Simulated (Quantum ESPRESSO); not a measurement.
**The states of the two spins in EuO**

Aim: the densities of states of EuO in the lowest state of several starts.

Calculated with Quantum ESPRESSO 7.5; PBE with U = 6 eV on Eu f (atomic projectors); plane waves with SSSP 1.3 efficiency PBE potentials, no spin-orbit coupling.

## 1. Starting point

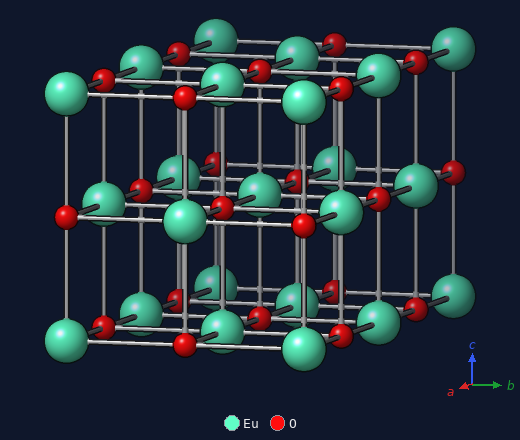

Start, viewed slightly off an axis; europium green, oxygen red. 2×1×1 cells are drawn. This picture shows the conventional cell, with its axes. Some periodic images of atoms are drawn too.

Structure file:

```cif
data_structure
_symmetry_space_group_name_H-M 'P 1'
_symmetry_Int_Tables_number 1
_cell_length_a 3.6373
_cell_length_b 3.6373
_cell_length_c 3.6373
_cell_angle_alpha 60.000
_cell_angle_beta 60.000
_cell_angle_gamma 60.000
_cell_volume 34.03
loop_
_atom_site_label
_atom_site_type_symbol
_atom_site_fract_x
_atom_site_fract_y
_atom_site_fract_z
_atom_site_occupancy
Eu1 Eu 0.00000 0.00000 0.00000 1
O2 O 0.50000 0.50000 0.50000 1
```

The cell comes from the Crystallography Open Database.

## 2. Ground-state run

This state came out lowest in a comparison of starts that is told elsewhere.

File pw.in:

```
&CONTROL
  calculation = 'scf'
  prefix = 'pwscf'
  outdir = './tmp'
  pseudo_dir = './pseudo'
  disk_io = 'low'
/
&SYSTEM
  ibrav = 0
  celldm(1) = 8
  nat = 2
  ntyp = 2
  ecutwfc = 55
  ecutrho = 440
  nbnd = 26
  occupations = 'smearing'
  smearing = 'fd'
  degauss = 0.00367493
  nspin = 2
  starting_magnetization(1) = 0.4118
  starting_magnetization(2) = 0
/
&ELECTRONS
  conv_thr = 4d-09
  electron_maxstep = 150
  mixing_beta = 0.3
/
ATOMIC_SPECIES
Eu    151.9640 Eu.paw.z_17.atompaw.wentzcovitch.v1.2.upf
O      15.9990 O.pbe-n-kjpaw_psl.0.1.UPF
CELL_PARAMETERS alat
   0.0000000000000    0.6075351382789    0.6075351382789
   0.6075351382789    0.0000000000000    0.6075351382789
   0.6075351382789    0.6075351382789    0.0000000000000
ATOMIC_POSITIONS crystal
Eu      0.0000000000    0.0000000000    0.0000000000
O       0.5000000000    0.5000000000    0.5000000000
K_POINTS automatic
8 8 8 0 0 0
HUBBARD {atomic}
U Eu-4f 6.0000
```

Command:

```
OMP_NUM_THREADS=1 mpirun -n 2 pw.x -nk 2 -in pw.in > pw.out
```

What it wrote:

```text
Program PWSCF v.7.5 starts

     file Eu.paw.z_17.atompaw.wentzcovitch.v1.2.upf: wavefunction(s)  6S 0P 5D 0D 4F 0F renormalized
     file O.pbe-n-kjpaw_psl.0.1.UPF: wavefunction(s)  2P renormalized
     Message from routine setup:
     using ibrav=0 with symmetry is DISCOURAGED, use correct ibrav instead

     K-points division:     npool     =       2
     Subspace diagonalization in iterative solution of the eigenvalue problem:

     bravais-lattice index     =            0
     lattice parameter (alat)  =       8.0000  a.u.
     unit-cell volume          =     229.6224 (a.u.)^3
     number of atoms/cell      =            2
     number of atomic types    =            2
     number of electrons       =        23.00
     number of Kohn-Sham states=           26
     kinetic-energy cutoff     =      55.0000  Ry
     charge density cutoff     =     440.0000  Ry
     scf convergence threshold =      4.0E-09
     mixing beta               =       0.3000
     number of iterations used =            8  plain     mixing
     Exchange-correlation= SLA  PW   PBX  PBC
                           (   1   4   3   4   0   0   0)
     Hubbard projectors: atomic
     Hubbard parameters of DFT+U (Dudarev formulation) in eV:
     U(Eu-4f) =  6.0000

     Internal variables: lda_plus_u =T, lda_plus_u_kind = 0

     Internal variables: orbital_resolved =F, hub_pot_fix =F, apply_U = F

     celldm(1)=   8.000000  celldm(2)=   0.000000  celldm(3)=   0.000000
     celldm(4)=   0.000000  celldm(5)=   0.000000  celldm(6)=   0.000000

     crystal axes: (cart. coord. in units of alat)
               a(1) = (   0.000000   0.607535   0.607535 )
               a(2) = (   0.607535   0.000000   0.607535 )
               a(3) = (   0.607535   0.607535   0.000000 )

     reciprocal axes: (cart. coord. in units 2 pi/alat)
               b(1) = ( -0.822998  0.822998  0.822998 )
               b(2) = (  0.822998 -0.822998  0.822998 )
               b(3) = (  0.822998  0.822998 -0.822998 )

     PseudoPot. # 1 for Eu read from file:
     Eu.paw.z_17.atompaw.wentzcovitch.v1.2.upf
     Pseudo is Projector augmented-wave + core cor, Zval = 17.0

     PseudoPot. # 2 for O  read from file:
     O.pbe-n-kjpaw_psl.0.1.UPF
     Pseudo is Projector augmented-wave + core cor, Zval =  6.0

     atomic species   valence    mass     pseudopotential
     Eu               17.00   151.96400     Eu( 1.00)
     O                 6.00    15.99900     O ( 1.00)

     Starting magnetic structure
     atomic species   magnetization
     Eu              0.412
     O               0.000

     48 Sym. Ops., with inversion, found

   Cartesian axes

     site n.     atom                  positions (alat units)
         1        Eu     tau(   1) = (   0.0000000   0.0000000   0.0000000  )
         2        O      tau(   2) = (   0.6075351   0.6075351   0.6075351  )

     number of k points=    29  Fermi-Dirac smearing, width (Ry)=  0.0037
                       cart. coord. in units 2pi/alat
        k(    1) = (   0.0000000   0.0000000   0.0000000), wk =   0.0019531
        k(    2) = (   0.1028747   0.1028747  -0.1028747), wk =   0.0156250
        k(    3) = (   0.2057494   0.2057494  -0.2057494), wk =   0.0156250
        k(    4) = (   0.3086241   0.3086241  -0.3086241), wk =   0.0156250
        k(    5) = (  -0.4114988  -0.4114988   0.4114988), wk =   0.0078125
        [... 24 further k-points ...]

     Dense  grid:    35749 G-vectors     FFT dimensions: (  45,  45,  45)

     Smooth grid:    12627 G-vectors     FFT dimensions: (  36,  36,  36)

     Generating pointlists ...
     new r_m :   0.2506 (alat units)  2.0049 (a.u.) for type    1
     new r_m :   0.2506 (alat units)  2.0049 (a.u.) for type    2

     Initial potential from superposition of free atoms

     starting charge      22.9953, renormalised to      23.0000

     STARTING HUBBARD OCCUPATIONS:

     =================== HUBBARD OCCUPATIONS ===================
     ------------------------ ATOM    1 ------------------------
     Tr[ns(  1)] (up, down, total) =   6.00000  0.00000  6.00000
     Atomic magnetic moment for atom   1 =   6.00000
     [... lines left out ...]
     Number of occupied Hubbard levels =    6.0000

     Atomic wfc used for Hubbard projectors are NOT orthogonalized

     Starting wfcs are   36 randomized atomic wfcs
     Checking if some PAW data can be deallocated...

     Self-consistent Calculation

     iteration #  1     ecut=    55.00 Ry     beta= 0.30
     Davidson diagonalization with overlap
     ethr =  1.00E-02,  avg # of iterations =  7.8

     =================== HUBBARD OCCUPATIONS ===================
     ------------------------ ATOM    1 ------------------------
     Tr[ns(  1)] (up, down, total) =   6.99372  0.02070  7.01441
     Atomic magnetic moment for atom   1 =   6.97302
     [... lines left out ...]
     Number of occupied Hubbard levels =    7.0144

     total energy              =    -684.23805387 Ry
     estimated scf accuracy    <       0.78109920 Ry

     total magnetization       =     7.00 Bohr mag/cell
     absolute magnetization    =     7.22 Bohr mag/cell

     iteration #  2     ecut=    55.00 Ry     beta= 0.30
     Davidson diagonalization with overlap
     ethr =  3.40E-03,  avg # of iterations =  1.4

     total energy              =    -684.37372959 Ry
     estimated scf accuracy    <       0.12479620 Ry

     total magnetization       =     7.00 Bohr mag/cell
     absolute magnetization    =     7.30 Bohr mag/cell

     [... further iterations left out ...]

     iteration # 11     ecut=    55.00 Ry     beta= 0.30
     Davidson diagonalization with overlap
     ethr =  2.29E-10,  avg # of iterations =  2.6

     total energy              =    -684.42640354 Ry
     estimated scf accuracy    <       0.00000002 Ry

     total magnetization       =     7.00 Bohr mag/cell
     absolute magnetization    =     7.21 Bohr mag/cell

     iteration # 12     ecut=    55.00 Ry     beta= 0.30
     Davidson diagonalization with overlap
     ethr =  6.59E-11,  avg # of iterations =  2.3

     Magnetic moment per site  (integrated on atomic sphere of radius R)
     atom   1 (R=0.251)  charge= 13.8711  magn=  6.7270
     atom   2 (R=0.251)  charge=  6.4905  magn= -0.0895

     End of self-consistent calculation

     =================== HUBBARD OCCUPATIONS ===================
     ------------------------ ATOM    1 ------------------------
     Tr[ns(  1)] (up, down, total) =   6.90008  0.02230  6.92238
     Atomic magnetic moment for atom   1 =   6.87779
     [... lines left out ...]
     Number of occupied Hubbard levels =    6.9224

     [... lines left out ...]
     the Fermi energy is    13.2245 ev

!    total energy              =    -684.42640355 Ry
     total all-electron energy =      -793.273296 Ry
     estimated scf accuracy    <          3.7E-10 Ry
     smearing contrib. (-TS)   =      -0.00007065 Ry
     internal energy E=F+TS    =    -684.42633289 Ry

     The total energy is F=E-TS. E is the sum of the following terms:
     one-electron contribution =     -67.06562539 Ry
     hartree contribution      =      54.02958683 Ry
     xc contribution           =     -28.98285276 Ry
     ewald contribution        =    -176.16117722 Ry
     Hubbard energy            =       0.02658833 Ry
     one-center paw contrib.   =    -466.27285269 Ry

     total magnetization       =     7.00 Bohr mag/cell
     absolute magnetization    =     7.21 Bohr mag/cell

     convergence has been achieved in  12 iterations

=------------------------------------------------------------------------------=
   JOB DONE.
=------------------------------------------------------------------------------=
```

The job ended after 31 s (2 MPI ranks of AMD EPYC 9R45, shared host; peak memory 0.38 GiB; 61 s of CPU time).

Spin moment in the atom's sphere by atom:

```
atom  spin moment in the atom's sphere (μB)
 Eu1                                   6.73
  O2                                  -0.09
```

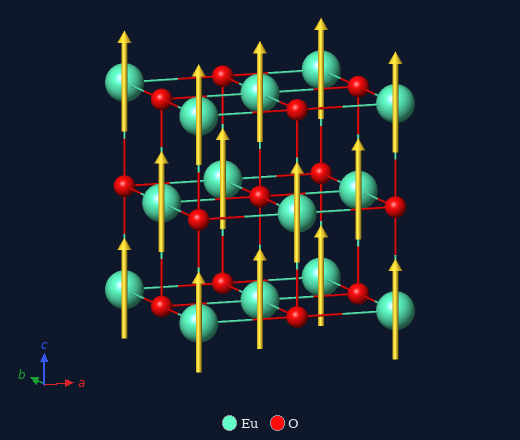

Spin moment in the atom's sphere as arrows, the longest 6.73 μB. Up and down stand for the sign. Arrows give size and sign along the axis of quantisation, drawn up and down the page. Some periodic images of atoms are drawn too.

Numbers from this step:

```yaml
smearing_term_ts: 9.61e-4 eV
magnetization: 7 μB
absolute_magnetization: 7.207 μB
final_state: ferromagnetic
```

## 3. Projected density of states

File projwfc.in:

```
&PROJWFC
  prefix = 'pwscf'
  outdir = './tmp'
  filpdos = 'pdos'
  ngauss = 0
  degauss = 0.01
  DeltaE = 0.05
  Emin = 4.22
  Emax = 18.22
/
```

Command:

```
OMP_NUM_THREADS=1 mpirun -n 2 projwfc.x -nk 2 -in projwfc.in > projwfc.out
```

What it wrote:

```text
[banner, memory and clock lines left out]
Program PROJWFC v.7.5 starts

     [... lines left out ...]
     file Eu.paw.z_17.atompaw.wentzcovitch.v1.2.upf: wavefunction(s)  6S 0P 5D 0D 4F 0F renormalized
     file O.pbe-n-kjpaw_psl.0.1.UPF: wavefunction(s)  2P renormalized

     IMPORTANT: XC functional enforced from input :
     Exchange-correlation= PBE
                           (   1   4   3   4   0   0   0)
     Any further DFT definition will be discarded
     Please, verify this is what you really want

     G-vector sticks info

     Gaussian broadening (read from input): ngauss,degauss=   0    0.010000

     Calling projwave ....

  Problem Sizes
  natomwfc =           36
  nbnd     =           26
  nkstot   =           58
  npwx     =         1604
  nkb      =           40

     Atomic states used for projection
     (read from pseudopotential files):

     state #   1: atom   1 (Eu ), wfc  1 (l=0 m= 1)
     state #   2: atom   1 (Eu ), wfc  2 (l=0 m= 1)
     state #   3: atom   1 (Eu ), wfc  3 (l=1 m= 1)
     state #   4: atom   1 (Eu ), wfc  3 (l=1 m= 2)
     state #   5: atom   1 (Eu ), wfc  3 (l=1 m= 3)
     state #   6: atom   1 (Eu ), wfc  4 (l=1 m= 1)
     state #   7: atom   1 (Eu ), wfc  4 (l=1 m= 2)
     state #   8: atom   1 (Eu ), wfc  4 (l=1 m= 3)
     state #   9: atom   1 (Eu ), wfc  5 (l=2 m= 1)
     state #  10: atom   1 (Eu ), wfc  5 (l=2 m= 2)
     state #  11: atom   1 (Eu ), wfc  5 (l=2 m= 3)
     state #  12: atom   1 (Eu ), wfc  5 (l=2 m= 4)
     state #  13: atom   1 (Eu ), wfc  5 (l=2 m= 5)
     state #  14: atom   1 (Eu ), wfc  6 (l=2 m= 1)
     state #  15: atom   1 (Eu ), wfc  6 (l=2 m= 2)
     state #  16: atom   1 (Eu ), wfc  6 (l=2 m= 3)
     state #  17: atom   1 (Eu ), wfc  6 (l=2 m= 4)
     state #  18: atom   1 (Eu ), wfc  6 (l=2 m= 5)
     state #  19: atom   1 (Eu ), wfc  7 (l=3 m= 1)
     state #  20: atom   1 (Eu ), wfc  7 (l=3 m= 2)
     state #  21: atom   1 (Eu ), wfc  7 (l=3 m= 3)
     state #  22: atom   1 (Eu ), wfc  7 (l=3 m= 4)
     state #  23: atom   1 (Eu ), wfc  7 (l=3 m= 5)
     state #  24: atom   1 (Eu ), wfc  7 (l=3 m= 6)
     state #  25: atom   1 (Eu ), wfc  7 (l=3 m= 7)
     state #  26: atom   1 (Eu ), wfc  8 (l=3 m= 1)
     state #  27: atom   1 (Eu ), wfc  8 (l=3 m= 2)
     state #  28: atom   1 (Eu ), wfc  8 (l=3 m= 3)
     state #  29: atom   1 (Eu ), wfc  8 (l=3 m= 4)
     state #  30: atom   1 (Eu ), wfc  8 (l=3 m= 5)
     state #  31: atom   1 (Eu ), wfc  8 (l=3 m= 6)
     state #  32: atom   1 (Eu ), wfc  8 (l=3 m= 7)
     state #  33: atom   2 (O  ), wfc  1 (l=0 m= 1)
     state #  34: atom   2 (O  ), wfc  2 (l=1 m= 1)
     state #  35: atom   2 (O  ), wfc  2 (l=1 m= 2)
     state #  36: atom   2 (O  ), wfc  2 (l=1 m= 3)

 [... projections of the bands left out ...]

Lowdin Charges:

     Atom #   1: total charge =  16.7516, s =  2.1275, p =  5.8440, d =  1.4988, f =  7.2813
                 spin up      =  11.9188, s =  1.0712,
                 spin up      =  11.9188, p =  2.9394, pz=  0.9798, px=  0.9798, py=  0.9798,
                 spin up      =  11.9188, d =  0.8537, dz2=  0.1886, dxz=  0.1588, dyz=  0.1588, dx2-y2=  0.1886, dxy=  0.1588,
                 spin up      =  11.9188, f =  7.0546, fz3=  1.0118, fxz2=  1.0094, fyz2=  1.0094, fzx2-zy2=  1.0080, fxyz=  0.9952, fx3-3xy2=  1.0104, f3yx2-y3=  1.0104,
                 spin down    =   4.8328, s =  1.0564,
                 spin down    =   4.8328, p =  2.9046, pz=  0.9682, px=  0.9682, py=  0.9682,
                 spin down    =   4.8328, d =  0.6452, dz2=  0.1644, dxz=  0.1054, dyz=  0.1054, dx2-y2=  0.1644, dxy=  0.1054,
                 spin down    =   4.8328, f =  0.2267, fz3=  0.0415, fxz2=  0.0315, fyz2=  0.0315, fzx2-zy2=  0.0256, fxyz=  0.0255, fx3-3xy2=  0.0355, f3yx2-y3=  0.0355,
                 polarization =   7.0860, s =  0.0148, p =  0.0348, d =  0.2085, f =  6.8279
     Atom #   2: total charge =   6.2128, s =  1.6032, p =  4.6096, d =  0.0000, f =  0.0000
                 spin up      =   3.0586, s =  0.7997,
                 spin up      =   3.0586, p =  2.2589, pz=  0.7530, px=  0.7530, py=  0.7530,
                 spin up      =   3.0586, d =  0.0000, dz2=  0.0000, dxz=  0.0000, dyz=  0.0000, dx2-y2=  0.0000, dxy=  0.0000,
                 spin up      =   3.0586, f =  0.0000, fz3=  0.0000, fxz2=  0.0000, fyz2=  0.0000, fzx2-zy2=  0.0000, fxyz=  0.0000, fx3-3xy2=  0.0000, f3yx2-y3=  0.0000,
                 spin down    =   3.1542, s =  0.8035,
                 spin down    =   3.1542, p =  2.3507, pz=  0.7836, px=  0.7836, py=  0.7836,
                 spin down    =   3.1542, d =  0.0000, dz2=  0.0000, dxz=  0.0000, dyz=  0.0000, dx2-y2=  0.0000, dxy=  0.0000,
                 spin down    =   3.1542, f =  0.0000, fz3=  0.0000, fxz2=  0.0000, fyz2=  0.0000, fzx2-zy2=  0.0000, fxyz=  0.0000, fx3-3xy2=  0.0000, f3yx2-y3=  0.0000,
                 polarization =  -0.0956, s = -0.0039, p = -0.0918, d =  0.0000, f =  0.0000
     Spilling Parameter:   0.0015
```

The job ended after 2.7 s (2 MPI ranks; peak memory 0.21 GiB; 5.2 s of CPU time).

The density of states has structure finer than the step of the table below, so its rows give means over 1 eV, whole bins alone (the curve runs from -9.00 to 5.05 eV). Peaks (eV: height): up -3.3: 3.48, -0.9: 15.4; down -3.7: 2.14, -3.0: 2.83, 3.8: 0.917, 4.9: 1.05; Eu1 f up -0.9: 14.8; Eu1 f down -2.9: 0.039, 3.1: 0.0195, 3.8: 0.0242, 4.8: 0.0356; O2 p up -3.3: 2.42.

Gaussian broadening of 0.136 eV on the SCF mesh. Table of density of states by energy, zero at the Fermi level; means over each step; values in states/eV/cell:

```
energy (eV)      up     down  Eu1 f up  Eu1 f down  O2 p up  O2 p down
         -6       0        0         0           0        0          0
         -5   0.198   0.0585   0.00514      1.5e-4    0.118     0.0376
         -4    1.49     1.23    0.0917     0.00770     1.01      0.895
         -3    1.32     1.71     0.159      0.0225    0.928       1.36
         -2  3.0e-5  0.00290    3.0e-5      8.0e-5        0    0.00245
         -1    6.40        0      6.07           0   0.0871          0
          0   0.619   1.9e-5     0.473           0   0.0829          0
          1   0.179   0.0678    0.0180      4.8e-4   0.0166    0.00146
          2   0.357    0.196    0.0150     0.00292   0.0375    0.00901
          3   0.715    0.489    0.0124      0.0131    0.105     0.0352
          4   0.773    0.628   0.00475      0.0157   0.0669     0.0706
```

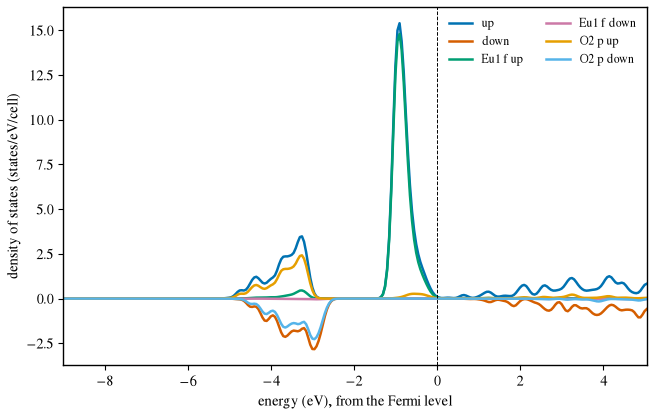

Density of states, plotted against energy. Down spins are drawn negative.

## 4. Outcome

```json
{"state": "ferromagnetic", "largest moment in a sphere": "6.73 μB"}
```

What this shows: Distinct peaks of the density of states (up) stand at -3.25 and -0.90 eV; the one at -0.904 eV is strongest. These are Kohn–Sham states without spin–orbit coupling, on the mesh of the self-consistent run. The 4f shell is half filled, so the spin-only picture is fair.

[Logs and program files are shortened in this print: banners, set-up blocks, solver, clock and traceback lines can be left out without a mark of their own.]

[Logs are printed without paths, hosts, clocks, repeated set-up lines and the standing remarks that a program may print on its own settings, such as how far it seeks lower states.]

[Hosts, paths, dates, database ids (printed as entryN), source tags and the programs' standing remarks are cut or masked in the printed files.]

[Where a cell is said to come from a database of computed structures, the database is the Materials Project.]
